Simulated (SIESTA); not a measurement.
**C: 7 runs along one coordinate**

System: C (P6₃/mmc, 4 atoms in the cell).
Method: Kohn-Sham DFT of a periodic cell, LDA, PseudoDojo 0.4 standard, converted to PSML, no spin polarisation (SIESTA 5.4.2).

The 7 runs differ only in the geometry, by an even scaling of the cell at fixed fractional positions. The structure derives from an entry of the Crystallography Open Database.

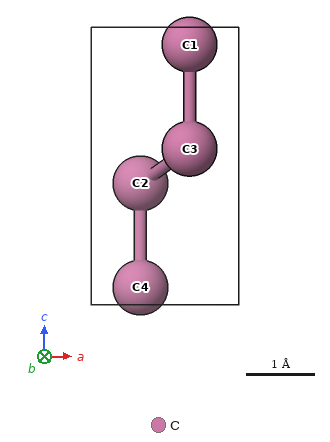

Figure 1. The structure of run 4 (ball-and-stick view of the cell of the calculation, along the b axis; atoms are numbered from 1 in the order of the input). An atom can appear more than once, as a periodic image.

### Input of run 4
```
SystemName                      Carbon
SystemLabel                     C
NumberOfSpecies                 1
NumberOfAtoms                   4
%block ChemicalSpeciesLabel
  1   6 C
%endblock ChemicalSpeciesLabel

LatticeConstant                 1.0 Ang
%block LatticeVectors
     2.5221000000     0.0000000000     0.0000000000
    -1.2610500000     2.1842026709     0.0000000000
     0.0000000000     0.0000000000     4.1186000000
%endblock LatticeVectors
AtomicCoordinatesFormat         Fractional
%block AtomicCoordinatesAndAtomicSpecies
     0.6666666667     0.3333333333     0.9375000000  1  C
     0.3333333333     0.6666666667     0.4375000000  1  C
     0.6666666667     0.3333333333     0.5625000000  1  C
     0.3333333333     0.6666666667     0.0625000000  1  C
%endblock AtomicCoordinatesAndAtomicSpecies

%block kgrid.MonkhorstPack
   12   0   0  0.0
    0  12   0  0.0
    0   0   7  0.0
%endblock kgrid.MonkhorstPack
XC.Functional                   LDA
XC.Authors                      PW92
PAO.BasisSize                   DZP
PAO.EnergyShift                 0.003 Ry
Mesh.Cutoff                     500 Ry
OccupationFunction              FD
ElectronicTemperature           0.05 eV
MaxSCFIterations                120
SCF.MustConverge                false
SCF.Mixer.Method                Pulay
SCF.Mixer.Weight                0.25
SCF.Mixer.History               8
SCF.DM.Tolerance                5.0e-05
SCF.H.Tolerance                 1.0e-03 eV
WriteForces                     true
Charge.Mulliken                 end
BandLinesScale                  ReciprocalLatticeVectors
%block BandLines
    1    0.000000   0.000000   0.000000  \Gamma
   11    0.500000   0.000000   0.000000  M
    7    0.333333   0.333333   0.000000  K
   13    0.000000   0.000000   0.000000  \Gamma
    6    0.000000   0.000000   0.500000  A
   11    0.500000   0.000000   0.500000  L
    7    0.333333   0.333333   0.500000  H
   13    0.000000   0.000000   0.500000  A
    1    0.500000   0.000000   0.500000  L
    6    0.500000   0.000000   0.000000  M
    1    0.333333   0.333333   0.000000  K
    6    0.333333   0.333333   0.500000  H
%endblock BandLines
```

Command:
```bash
siesta < C.fdf > C.out 2>&1
```

Lattice vectors (Å) and fractional positions of run 4:
```
   2.522100    0.000000    0.000000
  -1.261050    2.184203    0.000000
   0.000000    0.000000    4.118600
C   0.666667  0.333333  0.937500
C   0.333333  0.666667  0.437500
C   0.666667  0.333333  0.562500
C   0.333333  0.666667  0.062500
```

Run 3 has the same physical settings and fractional positions; its lattice vectors (Å) are:
```
   2.505173    0.000000    0.000000
  -1.252586    2.169543    0.000000
   0.000000    0.000000    4.090958
```

### Results, with one run withheld

```tsv
run	volume per atom (Å³)	free energy per atom, from the lowest run given (meV)	pressure (GPa)	gap on the mesh (eV)
1	5.332	27.85	29.08	3.10
2	5.445	11.25	18.02	3.16
3	5.559	?	?	?
4	5.672	0.00	−1.53	3.29
5	5.786	4.14	−10.07	3.35
6	5.899	14.09	−17.95	3.40
7	6.012	29.38	−25.11	3.46
```

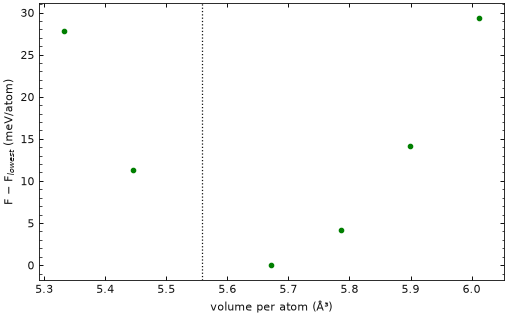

Figure 2. Free energy per atom of the runs given; the dotted line marks run 3.

Fit the runs given and predict run 3.

A cubic polynomial in V^(−2/3) (the Birch–Murnaghan form), fitted to the 6 runs given, misses them by at most 0.04 meV per atom. With x = V^(−2/3) − 0.31403 Å⁻², it reads F = 0.091889 − 396.83 x + 1.8164e+05 x² − 2.0996e+05 x³ (meV per atom). At run 3 it gives 2.13 meV per atom, and the run itself gives 2.16. The slope of the fit gives a pressure −dF/dV of 7.80 GPa there, and the run prints 7.79 GPa. The fit has its minimum at 5.653 Å³ per atom, where V d²F/dV² gives 453 GPa. Cell shape and fractional positions are held, so this is the stiffness under even scaling; the relaxed bulk modulus wasn't computed. The gap on the mesh goes, without turning, from 3.10 eV in run 1 to 3.46 eV in run 7; run 3 has 3.23 eV. These are gaps of this functional on this mesh, which can miss the band edges; they aren't the measured gap.

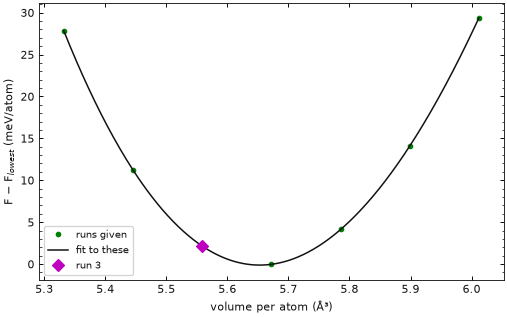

Figure 3. The fit and the withheld run.

### Some lines of the output (run 3)
```
[...]
outcell: Cell volume (Ang**3)        :     22.2347
stepf: Fermi-Dirac step function
siesta: Etot    =      -655.501240
siesta: FreeEng =      -655.501240
        iscf     Eharris(eV)        E_KS(eV)     FreeEng(eV)     dDmax    Ef(eV) dHmax(eV)
siesta: E_KS(eV) =             -655.7797
siesta: E_KS - E_eggbox =      -655.7797
siesta: Etot    =      -655.779684
siesta: FreeEng =      -655.779684
siesta:         Fermi =      -5.019908
siesta: Cell volume =         22.234682 Ang**3
    Orbital volume contribution        =           2.340725 eV
```

Notes: Points of doubt noted for this run: mulliken charges of long orbitals. With a small basis of atomic orbitals these values can differ much from converged plane-wave results.

Wall times with 4 atoms in the input: LDA single point (6 runs), 44 to 52 s each on one thread of Intel Xeon 6975P-C (Granite Rapids); LDA band structure, 2.9 min on one thread of Intel Xeon at 2.5 GHz (Skylake/Cascade Lake). The times give a sense of scale, and aren't a controlled comparison. The hosts were shared, so the times are rough.
